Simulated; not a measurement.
# Heat capacity of ZrC from its phonons

ZrC, cubic, space group Fm3̄m (No. 225), a = 4.643 Å. The phonons behind the curve were computed with LDA from force constants that density-functional perturbation theory gave on 4 × 4 × 4 wavevectors (a plane-wave cutoff of 1116 eV and 16 × 16 × 16 k-points).

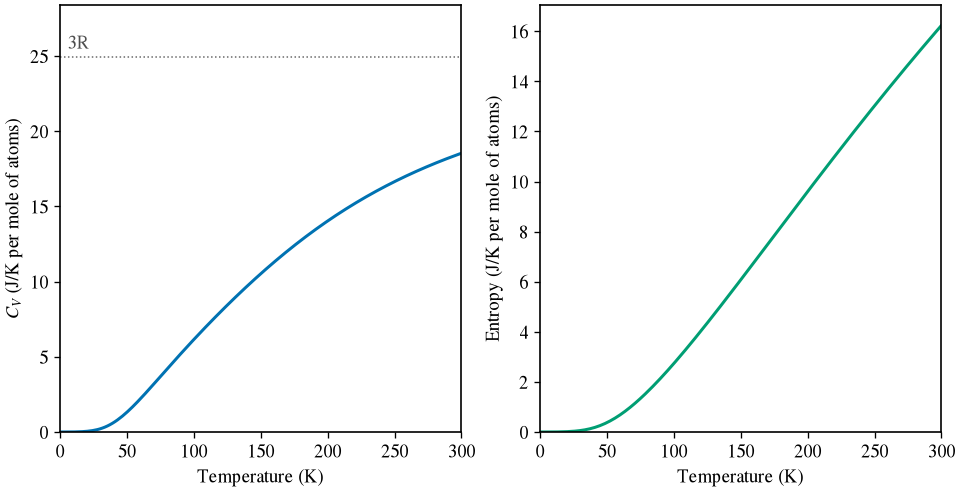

At 300 K the heat capacity is 18.5 J/K per mole of atoms, 74 % of the classical 3R = 24.9. Half of 3R is reached at 176 K. The highest phonon frequency is 676 cm⁻¹, which corresponds to 973 K: far below that temperature the stiffest modes are hardly excited. The vibrational entropy at 300 K is 16.2 J/K per mole of atoms. All of this is harmonic, at constant volume.

Cost of the run (DFPT phonons and electron-phonon coupling, LDA, ZrC, 2 atoms, k-mesh 16×16×16, cutoff 1115.7 eV, q-mesh 4×4×4): 10 min of wall time on 4 threads of Arm Neoverse V2, shared host.
